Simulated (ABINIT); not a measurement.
**Run report: ScRu3, positron calculation (part 1 of 2)**

- system: ScRu3 (Pm-3m, 4 atoms in the cell)
- method: Kohn-Sham DFT of a periodic cell, LDA, JTH PAW LDA v2.0, no spin polarisation (ABINIT 10.8.3)

The structure derives from a Materials Project entry. The geometry was changed: volume scaled by 1.04.

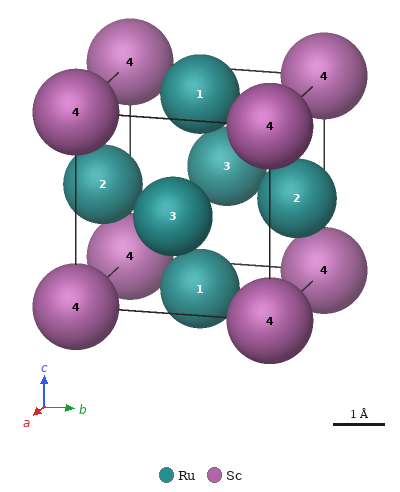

Figure 1. The structure (spheres-only view of the cell of the calculation, seen slightly off an axis; atoms are numbered from 1 in the order of the input). An atom can appear more than once, as a periodic image.

Input file:
```
# Datasets
ndtset 2

# Pseudopotentials
pp_dirpath "./"
pseudos "Ru.LDA_PW-JTH.xml, Sc.LDA_PW-JTH.xml"

# Structure
acell 3*1.0
rprim
     7.5405070375     0.0000000000     0.0000000000
     0.0000000000     7.5405070375     0.0000000000
     0.0000000000     0.0000000000     7.5405070375
ntypat 2
znucl 44 21
natom 4
typat 1 1 1 2
chkprim 0
chksymtnons 0
tolsym 1.0e-6
xred
            1/2            1/2            0.0
            1/2            0.0            1/2
            0.0            1/2            1/2
            0.0            0.0            0.0

# Plane-wave basis
ecut 408.170794 eV
pawecutdg 30.0

# Exchange and correlation
ixc 7

# SCF cycle
nstep 80

# Output
iomode 3
prteig 0
prtebands 0
prtwf 0

# Dataset 1: electrons
kptopt1 1
ngkpt1 5 5 5
nshiftk1 1
shiftk1 0.0 0.0 0.0
nband1 36
occopt1 3
tsmear1 0.00367493
tolvrs1 1.0e-10
prtden1 1

# Dataset 2: positron in the electrons' density
positron2 1
ixcpositron2 11
getden2 1
kptopt2 0
nkpt2 1
kpt2 0.0 0.0 0.0
nband2 1
occopt2 2
occ2 1.0
posocc2 1.0
toldfe2 1.0e-7
nline2 10
nnsclo2 2
optforces2 0
optstress2 0
prtden2 0
```

Run on 1 thread of Intel Xeon (Granite Rapids), 32 GiB of memory available, shared host.

Launched with:
```bash
abinit run.abi > log 2>&1
```

Output:
```
.Version 10.8.3 of ABINIT
 DATASET    1 : space group Pm -3 m (#221); Bravais cP (primitive cubic)
================================================================================
 Values of the parameters that define the memory need for DATASET  1.
     intxc =       0    ionmov =       0      iscf =      17    lmnmax =      18
     lnmax =       6     mgfft =      30  mpssoang =       3    mqgrid =    3001
     natom =       4  nloc_mem =       2    nspden =       1   nspinor =       1
    nsppol =       1      nsym =      48    n1xccc =       1    ntypat =       2
    occopt =       3   xclevel =       1
       mpw =        1201          nfft =       27000          nkpt =          10
 PAW method is used; the additional fine FFT grid is defined by:
   mgfftf=        40    nfftf =     64000
================================================================================
================================================================================

 DATASET    2 : space group Pm -3 m (#221); Bravais cP (primitive cubic)
================================================================================
 Values of the parameters that define the memory need for DATASET  2.
     intxc =       0    ionmov =       0      iscf =      17    lmnmax =      18
     lnmax =       6     mgfft =      30  mpssoang =       3    mqgrid =    3001
     natom =       4  nloc_mem =       2    nspden =       1   nspinor =       1
    nsppol =       1      nsym =      48    n1xccc =       1    ntypat =       2
    occopt =       2   xclevel =       1
       mpw =         607          nfft =       27000          nkpt =           1
 PAW method is used; the additional fine FFT grid is defined by:
   mgfftf=        40    nfftf =     64000
================================================================================
================================================================================

--------------------------------------------------------------------------------
------------- Echo of variables that govern the present computation ------------
--------------------------------------------------------------------------------
 -outvars: echo values of preprocessed input variables --------
            acell      1.0000000000E+00  1.0000000000E+00  1.0000000000E+00 Bohr
              amu      1.01070000E+02  4.49559100E+01
          chkprim           0
      chksymtnons           0
             ecut      1.50000000E+01 Hartree
           getden1          0
           getden2          1
              ixc           7
      ixcpositron1          1
      ixcpositron2         11
           jdtset        1    2
           kptopt1          1
           kptopt2          0
         kptrlatt        5    0    0      0    5    0      0    0    5
          kptrlen1     3.77025352E+01
          kptrlen2     3.00000000E+01
            natom           4
            nband1         36
            nband2          1
           ndtset           2
            ngfft          30      30      30
          ngfftdg          40      40      40
             nkpt1         10
             nkpt2          1
            nline1          4
            nline2         10
           nnsclo1          0
           nnsclo2          2
            nstep          80
             nsym          48
           ntypat           2
           occopt1          3
           occopt2          2
        optforces1          2
        optforces2          0
        optstress1          1
        optstress2          0
        pawecutdg      3.00000000E+01 Hartree
         positron1          0
         positron2          1
           prtden1          1
           prtden2          0
        prtebands           0
           prteig           0
            prtwf           0
            rprim      7.5405070375E+00  0.0000000000E+00  0.0000000000E+00
                       0.0000000000E+00  7.5405070375E+00  0.0000000000E+00
                       0.0000000000E+00  0.0000000000E+00  7.5405070375E+00
           shiftk1     0.00000000E+00  0.00000000E+00  0.00000000E+00
           shiftk2     5.00000000E-01  5.00000000E-01  5.00000000E-01
          spgroup         221
           toldfe1     0.00000000E+00 Hartree
           toldfe2     1.00000000E-07 Hartree
           tolsym      1.00000000E-06
           tolvrs1     1.00000000E-10
           tolvrs2     0.00000000E+00
           tsmear1     3.67493000E-03 Hartree
           tsmear2     1.00000000E-02 Hartree
            typat      1  1  1  2
           useylm           1
           xangst      1.9951322401E+00  1.9951322401E+00  0.0000000000E+00
                       1.9951322401E+00  0.0000000000E+00  1.9951322401E+00
                       0.0000000000E+00  1.9951322401E+00  1.9951322401E+00
                       0.0000000000E+00  0.0000000000E+00  0.0000000000E+00
            xcart      3.7702535187E+00  3.7702535187E+00  0.0000000000E+00
                       3.7702535187E+00  0.0000000000E+00  3.7702535187E+00
                       0.0000000000E+00  3.7702535187E+00  3.7702535187E+00
                       0.0000000000E+00  0.0000000000E+00  0.0000000000E+00
             xred      5.0000000000E-01  5.0000000000E-01  0.0000000000E+00
                       5.0000000000E-01  0.0000000000E+00  5.0000000000E-01
                       0.0000000000E+00  5.0000000000E-01  5.0000000000E-01
                       0.0000000000E+00  0.0000000000E+00  0.0000000000E+00
            znucl       44.00000   21.00000

================================================================================

 chkinp: Checking input parameters for consistency, jdtset=   1.

 chkinp: Checking input parameters for consistency, jdtset=   2.

================================================================================
== DATASET  1 ==================================================================

--- !DatasetInfo
iteration_state: {dtset: 1, }
dimensions: {natom: 4, nkpt: 10, mband: 36, nsppol: 1, nspinor: 1, nspden: 1, mpw: 1201, }
cutoff_energies: {ecut:  15.0, pawecutdg:  30.0, }
electrons: {nelect:   5.90000000E+01, charge:   0.00000000E+00, occopt:   3.00000000E+00, tsmear:   3.67493000E-03, }
meta: {optdriver: 0, ionmov: 0, optcell: 0, iscf: 17, paral_kgb: 0, }
...

 Exchange-correlation functional for the present dataset will be:
  LDA: Perdew-Wang 92 LSD fit to Ceperley-Alder data - ixc=7
  J.P.Perdew and Y.Wang, PRB 45, 13244 (1992)

 Real(R)+Recip(G) space primitive vectors, cartesian coordinates (Bohr,Bohr^-1):
 R(1)=  7.5405070  0.0000000  0.0000000  G(1)=  0.1326171  0.0000000  0.0000000
 R(2)=  0.0000000  7.5405070  0.0000000  G(2)=  0.0000000  0.1326171  0.0000000
 R(3)=  0.0000000  0.0000000  7.5405070  G(3)=  0.0000000  0.0000000  0.1326171
 Unit cell volume ucvol=  4.2874755E+02 bohr^3
 Angles (23,13,12)=  9.00000000E+01  9.00000000E+01  9.00000000E+01 degrees

 Coarse grid specifications (used for wave-functions):

 getcut: wavevector=  0.0000  0.0000  0.0000  ngfft=  30  30  30
         ecut(hartree)=     15.000   => boxcut(ratio)=   2.28197

 getcut : COMMENT -
  Note that boxcut > 2.2 ; recall that boxcut=Gcut(box)/Gcut(sphere) = 2
  is sufficient for exact treatment of convolution.
  Such a large boxcut is a waste : you could raise ecut
  e.g. ecut=   19.527703 Hartrees makes boxcut=2

 Fine grid specifications (used for densities):

 getcut: wavevector=  0.0000  0.0000  0.0000  ngfft=  40  40  40
         ecut(hartree)=     30.000   => boxcut(ratio)=   2.15146

--- Pseudopotential description ------------------------------------------------
- pspini: atom type   1  psp file is ./Ru.LDA_PW-JTH.xml
 Pseudopotential format is: paw10
 basis_size (lnmax)=  6 (lmn_size= 18), orbitals=   0   0   1   1   2   2
 Spheres core radius: rc_sph= 2.21046734
 Shapefunction is SIN type: shapef(r)=[sin(pi*r/rshp)/(pi*r/rshp)]**2
 Radius for shape functions =  2.00219127
 Compensation charge density is not taken into account in XC energy/potential

- pspini: atom type   2  psp file is ./Sc.LDA_PW-JTH.xml
 Pseudopotential format is: paw10
 basis_size (lnmax)=  6 (lmn_size= 18), orbitals=   0   0   1   1   2   2
 Spheres core radius: rc_sph= 2.41050872
 Shapefunction is BESSEL type: shapef(r,l)=aa(1,l)*jl(q(1,l)*r)+aa(2,l)*jl(q(2,l)*r)
 Radius for shape functions =  2.10063212
 Compensation charge density is not taken into account in XC energy/potential

   6.47918647E+03                                ecore*ucvol(ha*bohr**3)
--------------------------------------------------------------------------------

================================================================================

--- !BeginCycle
iteration_state: {dtset: 1, }
solver: {iscf: 17, nstep: 80, nline: 4, wfoptalg: 10, }
tolerances: {tolvrs: 1.00E-10, }
...

     iter   Etot(hartree)      deltaE(h)  residm     nres2
 ETOT  1  -332.23228622779    -3.322E+02 1.159E+00 8.724E+01
 ETOT  2  -335.58552441883    -3.353E+00 1.076E+00 1.178E+02
 ETOT  3  -335.01813954541     5.674E-01 6.952E-02 2.017E+01
 ETOT  4  -334.94341713882     7.472E-02 2.357E-02 8.577E+00
 ETOT  5  -334.87453159218     6.889E-02 3.292E-02 7.167E-01
 ETOT  6  -334.88554116364    -1.101E-02 1.259E-02 6.593E-01
 ETOT  7  -334.88438732281     1.154E-03 8.833E-03 3.781E-01
 ETOT  8  -334.88203357766     2.354E-03 1.303E-02 1.847E-02
 ETOT  9  -334.88242870381    -3.951E-04 2.101E-03 1.583E-02
 ETOT 10  -334.88232705621     1.016E-04 1.498E-03 1.885E-03
 ETOT 11  -334.88233502008    -7.964E-06 8.059E-04 2.142E-04
 ETOT 12  -334.88233775569    -2.736E-06 4.298E-04 1.039E-05
 ETOT 13  -334.88233803036    -2.747E-07 2.762E-04 7.087E-06
 ETOT 14  -334.88233802628     4.075E-09 1.636E-04 1.241E-06
 ETOT 15  -334.88233803046    -4.182E-09 1.858E-04 1.394E-07
 ETOT 16  -334.88233803147    -1.011E-09 1.206E-04 1.603E-08
 ETOT 17  -334.88233803165    -1.751E-10 2.220E-04 3.865E-09
 ETOT 18  -334.88233803166    -1.086E-11 1.452E-04 1.856E-10
 ETOT 19  -334.88233803167    -4.889E-12 2.709E-04 2.179E-11

 At SCF step   19       nres2   =  2.18E-11 < tolvrs=  1.00E-10 =>converged.

 Cartesian components of stress tensor (hartree/bohr^3)
  sigma(1 1)=  6.98557027E-04  sigma(3 2)=  0.00000000E+00
  sigma(2 2)=  6.98557027E-04  sigma(3 1)=  0.00000000E+00
  sigma(3 3)=  6.98557027E-04  sigma(2 1)=  0.00000000E+00

--- !ResultsGS
iteration_state: {dtset: 1, }
comment   : Summary of ground state results
lattice_vectors:
- [  7.5405070,   0.0000000,   0.0000000, ]
- [  0.0000000,   7.5405070,   0.0000000, ]
- [  0.0000000,   0.0000000,   7.5405070, ]
lattice_lengths: [   7.54051,    7.54051,    7.54051, ]
lattice_angles: [ 90.000,  90.000,  90.000, ] # degrees, (23, 13, 12)
lattice_volume:   4.2874755E+02
convergence: {deltae: -4.889E-12, res2:  2.179E-11, residm:  2.709E-04, diffor: null, }
etotal    :  -3.34882338E+02
entropy   :   0.00000000E+00
fermie    :   4.04711815E-01
cartesian_stress_tensor: # hartree/bohr^3
- [  6.98557027E-04,   0.00000000E+00,   0.00000000E+00, ]
- [  0.00000000E+00,   6.98557027E-04,   0.00000000E+00, ]
- [  0.00000000E+00,   0.00000000E+00,   6.98557027E-04, ]
pressure_GPa:  -2.0552E+01
xred      :
- [  5.0000E-01,   5.0000E-01,   0.0000E+00, Ru]
- [  5.0000E-01,   0.0000E+00,   5.0000E-01, Ru]
- [  0.0000E+00,   5.0000E-01,   5.0000E-01, Ru]
- [  0.0000E+00,   0.0000E+00,   0.0000E+00, Sc]
cartesian_forces: # hartree/bohr
- [ -0.00000000E+00,  -0.00000000E+00,  -0.00000000E+00, ]
- [ -0.00000000E+00,  -0.00000000E+00,  -0.00000000E+00, ]
- [ -0.00000000E+00,  -0.00000000E+00,  -0.00000000E+00, ]
- [ -0.00000000E+00,  -0.00000000E+00,  -0.00000000E+00, ]
force_length_stats: {min:   0.00000000E+00, max:   0.00000000E+00, mean:   0.00000000E+00, }
...

 Integrated electronic density in atomic spheres:
 ------------------------------------------------
 Atom  Sphere_radius  Integrated_density
    1        2.21047         13.64516378
    2        2.21047         13.64516378
    3        2.21047         13.64516378
    4        2.41051          9.34455932

================================================================================

 ----iterations are completed or convergence reached----
```

The ABINIT run behind this (4 atoms in its input) needed 19 s on one thread of Intel Xeon 6975P-C (Granite Rapids). The machine was shared with other jobs, which can slow a run.
